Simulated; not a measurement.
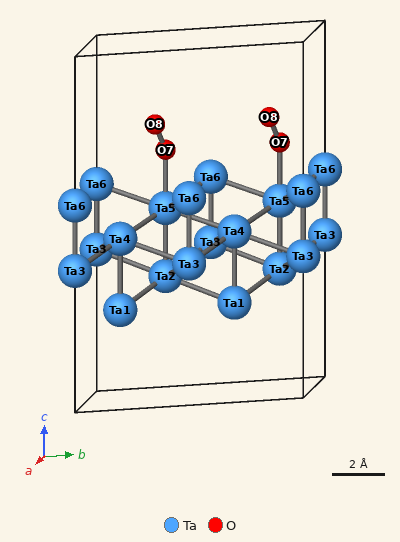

*The structure as given in the input (ball-and-stick view of the 1 × 2 repeat of the cell, with the vacuum cut short, seen slightly off an axis; atoms are numbered from 1 in the order of the input). An atom can appear more than once, as a periodic image.*

**Single-point calculation of Ta$_{3}$O (part 1 of 2)**

The run: single-point calculation of Ta$_{3}$O (slab, 8 atoms in the cell). Method and program: DFT PBE, scalar-relativistic, plane waves, PAW, PAW set soft_1, spin-polarised.

The structure derives from an entry of the Crystallography Open Database. Figures and captions count atoms from 1; the log counts them from 0 in places.

### Input file
```yaml
crystal:
  lattice:
    - [4.6937283337, 0.0, 0.0]
    - [-2.3468641668, 4.0648879754, 0.0]
    - [0.0, 0.0, 22.4881920915]
  atoms:
    - { symbol: Ta, position: [0.6666666667, 0.3333333333, 0.1778711238] }
    - { symbol: Ta, position: [0.3333333333, 0.6666666667, 0.2204758507] }
    - { symbol: Ta, position: [0.0, 0.0, 0.2630805777] }
    - { symbol: Ta, position: [0.6666666667, 0.3333333333, 0.30236615] }
    - { symbol: Ta, position: [0.3333333333, 0.6666666667, 0.3395087736] }
    - { symbol: Ta, position: [0.0, 0.0, 0.3774510666] }
    - { symbol: O, position: [0.3333333333, 0.6666666667, 0.4414846712], spin: 1.0 }
    - { symbol: O, position: [0.4102112207, 0.5897887793, 0.4896224562], spin: 1.0 }
basis:
  ecutwfc: 420
kpoints:
  mp_grid: { grid: [6, 6, 1] }
hamiltonian:
  xc: pbe
  pseudopotentials: { kind: paw, paw: { folder: soft_1 } }
scf:
  occupations: { method: gaussian, width: 0.1 }
output:
  forces: true
  eigenvalues: true
  populations: true
  write_density: true
  write_potential: true
  elf: true
  volumetric_format: npy
magnetization:
  spin_polarized: true
efield:
  axis: 3
  dipole_correction: true
  ramp_width: 0.04
```

Launch command:
```bash
dft run input.yaml --threads 4 --pin off --max-ram 12288MiB --backend cpu --events-out ev --progress --plain --runs-dir out
```

### What the program printed
```
Engine: dft, aarch64-unknown-linux-gnu
Pseudopotentials: kind: paw
Pseudopotential: Ta, paw, valence charge 13, recommended cutoff 420 eV (normal), [file]
Pseudopotential: O, paw, valence charge 6, recommended cutoff 420 eV (normal), [file]
Functional definition: PBE
  parameter kappa = 0.804
  parameter beta = 0.06672455060314922
  exchange = pbe_x(kappa = kappa, mu = beta*pi^2/3)
  correlation = pbe_c(beta = beta)
Crystal: 8 atoms, lattice volume = 429.063 Å³
Basis set: ecut = 420 eV, 8337 PW (Γ), exchange–correlation on 64×64×320 points (8 copies of the dense FFT grid, shifted against one another)
Bands: 56, of which v1, the nominal top of the filled ones, is band 45 counted from 1 (44 counted from 0)
Symmetry: 2 space group operations
k-points: 13 of 36 (time reversal used)
Non-local potential: Ta, projectors of the file, l = 0: 3, l = 1: 2, l = 2: 2, l = 3: 1
Non-local potential: O, projectors of the file, l = 0: 2, l = 1: 2, l = 2: 1
PAW form: soft (Blöchl's): semilocal exchange-correlation on the pseudo side does not see the compensation charge
PAW one-centre angular grid: Ta, 590 points (default); XC on 64 Gauss nodes
PAW one-centre angular grid: O, 110 points (default); XC on 64 Gauss nodes
Initial density: superposition of atomic densities (neutral atoms: chi_scale 0, normalization atom)
Starting moments: Σ|m| = 2 μB on 2 of 8 sites
Initial wavefunctions: pseudopotential atomic-orbital guess
Functional: x = pbe(κ = 0.804, μ = 0.2195149727645171), c = pbe(β = 0.06672455060314922)
SCF iter   1: F=—  HF=-60729.098773 eV  |F-HF|=—  |Δ(HF+E_count)|=         —  Δρ=2.66e-2 (↑2.66e-2 ↓2.10e-2)  dr2=6.38e1  dr2_m=4.18e-1  M=1.380 μB ∫|m|=1.566 μB  β_m=0.97  ethr=3.10e-3  p=0.000 e·Å  D=6.84e-7 V/Å  ΔV_dip=-0.00 eV  dr2_dipole=3.17e-1  V_vac-E_F(+/−)=6.87/6.87 eV  ⟨swp⟩=10.2  Hψ=7235  notcnv=0
Mixer restart at iter 1: flushing history
efield: sawtooth ramp at fractional position 0.8137 (placed from the atoms, in the widest stretch of the axis that holds none; the zero of the levels goes with the place), width 0.0400; the density the first Hamiltonian is built on has a dipole p = 0.000 e·Å; the dipole correction subtracts the counter field D = 6.84e-7 V/Å, which shifts the + side's vacuum level by -0.00 eV against the − side's; the planar-averaged density in the ramp window peaks in size at 1.2e-6 e/Å³
preconditioner: auto → LDOS  [metal: Δε(μ)=0.018 eV  Ē_g=5.508 eV  σ=0.100 eV  W_gap=0.10  n_scr=80 (ndim 8)  ℏωp=11.3 eV  f_vac=0.589  D(μ)=7.62/eV (n_scr^D=54)]
spin=Collinear: LDOS preconditioning applied to the charge; magnetization (m = ρ↑ − ρ↓) channel mixes plain (no charge-response kernel on spin).
SCF iter   2: F=—  HF=-60724.952166 eV  |F-HF|=—  |Δ(HF+E_count)|=    4.15e0  Δρ=1.49e-2 (↑1.37e-2 ↓1.49e-2)  dr2=2.31e1  dr2_m=2.33e-2  M=1.647 μB ∫|m|=1.900 μB  β_m=0.44  ethr=3.10e-3  p=-0.123 e·Å  D=-5.20e-2 V/Å  ΔV_dip=1.17 eV  dr2_dipole=2.15e-1  V_vac-E_F(+/−)=6.37/5.20 eV  ⟨swp⟩=3.1  Hψ=2564  notcnv=0  defer=104
density mixer auto → msr1: a metal under ldos (density of states about μ 1.65 of a free-electron gas's, 80 screened modes)
SCF iter   3: F=—  HF=-60723.208366 eV  |F-HF|=—  |Δ(HF+E_count)|=    1.74e0  Δρ=9.52e-3 (↑7.65e-3 ↓9.52e-3)  dr2=1.82e0  dr2_m=1.58e-1  M=1.496 μB ∫|m|=1.745 μB  β_m=0.55  ethr=3.10e-3  p=-0.273 e·Å  D=-1.15e-1 V/Å  ΔV_dip=2.59 eV  dr2_dipole=6.62e-1  V_vac-E_F(+/−)=5.48/2.89 eV  ⟨swp⟩=4.8  Hψ=3305  notcnv=0  defer=106
SCF iter   4: F=—  HF=-60723.294287 eV  |F-HF|=—  |Δ(HF+E_count)|=   8.59e-2  Δρ=4.62e-3 (↑4.21e-3 ↓4.62e-3)  dr2=2.76e-1  dr2_m=4.83e-2  M=1.455 μB ∫|m|=1.656 μB  β_m=0.77  ethr=2.02e-3  p=-0.227 e·Å  D=-9.59e-2 V/Å  ΔV_dip=2.16 eV  dr2_dipole=2.27e-2  V_vac-E_F(+/−)=5.52/3.37 eV  ⟨swp⟩=3.2  Hψ=1869  notcnv=0  defer=105
SCF iter   5: F=—  HF=-60723.347190 eV  |F-HF|=—  |Δ(HF+E_count)|=   5.29e-2  Δρ=2.52e-3 (↑1.78e-3 ↓2.52e-3)  dr2=3.99e-2  dr2_m=1.22e-2  M=1.471 μB ∫|m|=1.643 μB  β_m=0.86  ethr=3.07e-4  p=-0.246 e·Å  D=-1.04e-1 V/Å  ΔV_dip=2.33 eV  dr2_dipole=4.78e-4  V_vac-E_F(+/−)=5.59/3.26 eV  ⟨swp⟩=2.2  Hψ=2152  notcnv=0  defer=103
SCF iter   6: F=—  HF=-60723.353862 eV  |F-HF|=—  |Δ(HF+E_count)|=   6.67e-3  Δρ=1.08e-3 (↑8.89e-4 ↓1.08e-3)  dr2=1.05e-2  dr2_m=2.26e-3  M=1.532 μB ∫|m|=1.693 μB  β_m=0.88  ethr=4.43e-5  p=-0.243 e·Å  D=-1.02e-1 V/Å  ΔV_dip=2.30 eV  dr2_dipole=8.89e-4  V_vac-E_F(+/−)=5.69/3.38 eV  ⟨swp⟩=2.4  Hψ=2782  notcnv=0  defer=103
SCF iter   7: F=—  HF=-60723.355200 eV  |F-HF|=—  |Δ(HF+E_count)|=   1.34e-3  Δρ=5.96e-4 (↑4.80e-4 ↓5.96e-4)  dr2=3.27e-3  dr2_m=7.79e-4  M=1.622 μB ∫|m|=1.777 μB  β_m=0.86  ethr=1.17e-5  p=-0.245 e·Å  D=-1.03e-1 V/Å  ΔV_dip=2.32 eV  dr2_dipole=7.48e-4  V_vac-E_F(+/−)=5.77/3.45 eV  ⟨swp⟩=2.1  Hψ=2626  notcnv=0  defer=103
SCF iter   8: F=—  HF=-60723.356910 eV  |F-HF|=—  |Δ(HF+E_count)|=   1.71e-3  Δρ=4.27e-4 (↑3.74e-4 ↓4.27e-4)  dr2=2.51e-3  dr2_m=5.45e-4  M=1.696 μB ∫|m|=1.852 μB  β_m=0.93  ethr=3.63e-6  p=-0.248 e·Å  D=-1.04e-1 V/Å  ΔV_dip=2.35 eV  dr2_dipole=6.98e-4  V_vac-E_F(+/−)=5.81/3.46 eV  ⟨swp⟩=2.0  Hψ=2511  notcnv=0  defer=103
SCF iter   9: F=—  HF=-60723.358896 eV  |F-HF|=—  |Δ(HF+E_count)|=         —  Δρ=3.66e-4 (↑3.66e-4 ↓3.58e-4)  dr2=7.48e-4  dr2_m=4.62e-4  M=1.807 μB ∫|m|=1.973 μB  β_m=0.93  ethr=2.79e-6  p=-0.248 e·Å  D=-1.05e-1 V/Å  ΔV_dip=2.35 eV  dr2_dipole=1.79e-4  V_vac-E_F(+/−)=5.82/3.47 eV  ⟨swp⟩=2.2  Hψ=2486  notcnv=0  defer=103
SCF iter  10: F=—  HF=-60723.359397 eV  |F-HF|=—  |Δ(HF+E_count)|=   5.02e-4  Δρ=1.70e-4 (↑1.32e-4 ↓1.70e-4)  dr2=5.38e-4  dr2_m=5.76e-5  M=1.877 μB ∫|m|=2.056 μB  β_m=0.97  ethr=8.31e-7  p=-0.248 e·Å  D=-1.05e-1 V/Å  ΔV_dip=2.35 eV  dr2_dipole=6.47e-5  V_vac-E_F(+/−)=5.82/3.47 eV  ⟨swp⟩=3.0  Hψ=2944  notcnv=0  defer=103
SCF iter  11: F=—  HF=-60723.359535 eV  |F-HF|=—  |Δ(HF+E_count)|=   1.37e-4  Δρ=8.41e-5 (↑7.15e-5 ↓8.41e-5)  dr2=1.09e-4  dr2_m=1.56e-5  M=1.901 μB ∫|m|=2.089 μB  β_m=0.93  ethr=5.98e-7  p=-0.248 e·Å  D=-1.05e-1 V/Å  ΔV_dip=2.35 eV  dr2_dipole=1.40e-5  V_vac-E_F(+/−)=5.82/3.46 eV  ⟨swp⟩=2.3  Hψ=2426  notcnv=0  defer=103
SCF iter  12: F=—  HF=-60723.359559 eV  |F-HF|=—  |Δ(HF+E_count)|=   2.39e-5  Δρ=4.06e-5 (↑3.90e-5 ↓4.06e-5)  dr2=1.17e-5  dr2_m=5.12e-6  M=1.910 μB ∫|m|=2.102 μB  β_m=0.97  ethr=1.21e-7  p=-0.248 e·Å  D=-1.05e-1 V/Å  ΔV_dip=2.35 eV  dr2_dipole=8.30e-7  V_vac-E_F(+/−)=5.82/3.47 eV  ⟨swp⟩=2.4  Hψ=2496  notcnv=0  defer=103
SCF iter  13: F=—  HF=-60723.359569 eV  |F-HF|=—  |Δ(HF+E_count)|=   1.08e-5  Δρ=2.19e-5 (↑1.69e-5 ↓2.19e-5)  dr2=1.38e-6  dr2_m=1.35e-6  M=1.914 μB ∫|m|=2.108 μB  β_m=0.98  ethr=1.30e-8  p=-0.248 e·Å  D=-1.05e-1 V/Å  ΔV_dip=2.35 eV  dr2_dipole=2.18e-7  V_vac-E_F(+/−)=5.82/3.47 eV  ⟨swp⟩=3.0  Hψ=2953  notcnv=0  defer=103
SCF iter  14: F=—  HF=-60723.359572 eV  |F-HF|=—  |Δ(HF+E_count)|=   2.11e-6  Δρ=1.20e-5 (↑9.38e-6 ↓1.20e-5)  dr2=4.13e-7  dr2_m=4.06e-7  M=1.913 μB ∫|m|=2.108 μB  β_m=0.99  ethr=1.53e-9  p=-0.248 e·Å  D=-1.05e-1 V/Å  ΔV_dip=2.35 eV  dr2_dipole=4.13e-8  V_vac-E_F(+/−)=5.82/3.47 eV  ⟨swp⟩=2.7  Hψ=2865  notcnv=0  defer=103
SCF iter  15: F=—  HF=-60723.359573 eV  |F-HF|=—  |Δ(HF+E_count)|=   1.13e-6  Δρ=3.66e-6 (↑3.20e-6 ↓3.66e-6)  dr2=8.31e-8  dr2_m=3.42e-8  M=1.915 μB ∫|m|=2.110 μB  β_m=1.00  ethr=4.59e-10  p=-0.248 e·Å  D=-1.04e-1 V/Å  ΔV_dip=2.35 eV  dr2_dipole=5.45e-9  V_vac-E_F(+/−)=5.82/3.47 eV  ⟨swp⟩=3.0  Hψ=3082  notcnv=0  defer=103
SCF iter  16: F=—  HF=-60723.359573 eV  |F-HF|=—  |Δ(HF+E_count)|=   1.34e-7  Δρ=1.64e-6 (↑1.61e-6 ↓1.64e-6)  dr2=2.95e-8  dr2_m=6.72e-9  M=1.915 μB ∫|m|=2.111 μB  β_m=0.98  ethr=9.23e-11  p=-0.248 e·Å  D=-1.04e-1 V/Å  ΔV_dip=2.35 eV  dr2_dipole=8.55e-10  V_vac-E_F(+/−)=5.82/3.47 eV  ⟨swp⟩=3.0  Hψ=3025  notcnv=0  defer=103
SCF iter  17: F=-60723.359573 eV  HF=-60723.359573 eV  |F-HF|=2.00e-8  |Δ(HF+E_count)|=   1.78e-8  Δρ=1.11e-6 (↑6.22e-7 ↓1.11e-6)  dr2=2.79e-8  dr2_m=1.20e-9  M=1.915 μB ∫|m|=2.111 μB  ethr=3.28e-11  p=-0.248 e·Å  D=-1.04e-1 V/Å  ΔV_dip=2.35 eV  dr2_dipole=9.37e-9  V_vac-E_F(+/−)=5.82/3.47 eV  ⟨swp⟩=24.0  Hψ=13346  notcnv=0
SCF 1 converged in 17 iterations: F = -60723.359573 eV  dr2 = 2.79e-8
  greatest PAW one-centre occupation: 0.999 electrons in one spin orbital (limit 2), on the Ta atom at site 3 (counted from 0), in its partial waves of l = 0
```

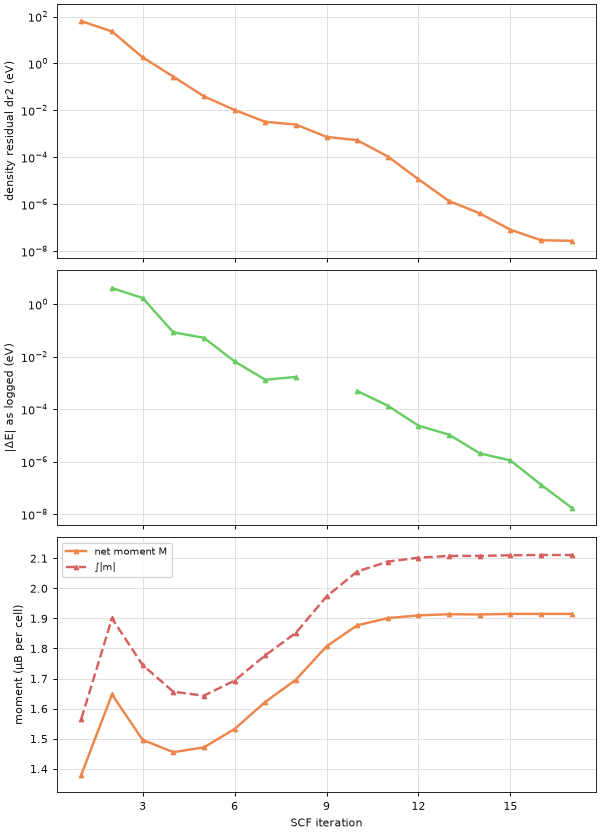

*Convergence of the self-consistent field: density residual dr2, size of the energy change and magnetic moment against the SCF iteration.*

The residual falls at every step. The net moment goes from 1.4 to 1.9 μB per cell.

```
WARN: The output density's exchange-correlation potential varies sharply where the density is thin. Do not read a vacuum level from v_tot or v_xc, or from such a field of the output density. On a cell that repeats whose density bears no net charge and no dipole along the vacuum's axis use v_es (v_loc + v_h of the components); under efield.dipole_correction with no amplitude use v_es + v_field, which holds any external_charges[].barrier, or the levels of the report's work_function block, which leave it out; under a non-zero efield.amplitude the vacuum is tilted and has no level; on a cell that repeats and bears such a dipole with no correction it is tilted too, and efield.dipole_correction with no amplitude gives each side of its ramp a level where efield: is served; in a cell that repeats whose density bears a net charge (total_charge, or a fill off its count) it is curved and has none; of a slab under crystal.periodic whose density bears no net charge use v_es, which has a level on each side, short of where the two are joined; of another it falls or rises all the way out and has none; of a slab beside external_charges read slab_vacuum_level instead, which it has where they leave it neutral. The grid or the basis barely resolves most such structure, and the values can differ between equally converged runs; as a rule a tighter scf.convergence.dr2_threshold does not remove it. Where the density itself ripples (under the LDA too) a higher basis.ecutwfc lessens it. The files hold the spikes' plane waves up to the density's cutoff. Files: v_tot_of_output_density and the like, and their columns of v_z.tsv (output.write_potential); v_xc_of_output_density and the like, and their columns of v_comp_z.tsv (output.write_potential_components). Measured: with its Gaussian average of σ = 0.25 Å subtracted twice, the exchange-correlation potential is over 0.1 eV at 995 of the grid points where the equally averaged density (valence and model cores) is under 1e-3 e/Å³, and 1.82 eV at the most among them, at an averaged density of 8.9e-4 e/Å³. The input density's (outcome.potential() and, of a run that writes arrays, v_tot and v_xc) is over 0.1 eV, so measured, at 1085 points of its own thin density, 1.82 eV at the most. See output.write_potential in the manual, Limitations
SCF converged after 17 iterations
Magnetization: 1.9152 μB (45.9576 up, 44.0424 down)
Absolute magnetization: 2.1134 μB (∫|ρ↑−ρ↓|, with the PAW one-centre terms)
Spin contamination: 0.1095 ħ² per cell (⟨S²⟩ above its minimum at these occupations)
Per-site moments (μB) at R_I (Å): [(0.36216604079054593, 1.1548630762440444), (0.07881724445966032, 1.1041945345975124), (-0.000728120694058996, 1.0609440286425618), (0.055240515557027275, 1.1548630762440444), (-0.008878437236747926, 0.9459670992469227), (0.14093580949926898, 1.0609440286425618), (0.23777573266523708, 0.5156250004596468), (0.31750972732916427, 0.5156250004596468)]
Free energy (F): -60723.359573 eV
Harris-Foulkes:  -60723.359573 eV  (|F-HF|=2.00e-8)
Internal energy: -60723.318920 eV  (E = F + TS)
E sigma→0 (E₀):  -60723.339246 eV
Entropy (-TS):   -0.040653 eV (-5.082 meV/atom)
Fermi energy:    1.788636 eV
```

Timing: the PBE single point behind this (8 atoms in its input) took 66 s on 4 threads of Arm Neoverse N1, with a peak memory of 1.1 GiB. The host was shared, and the program was a development build.
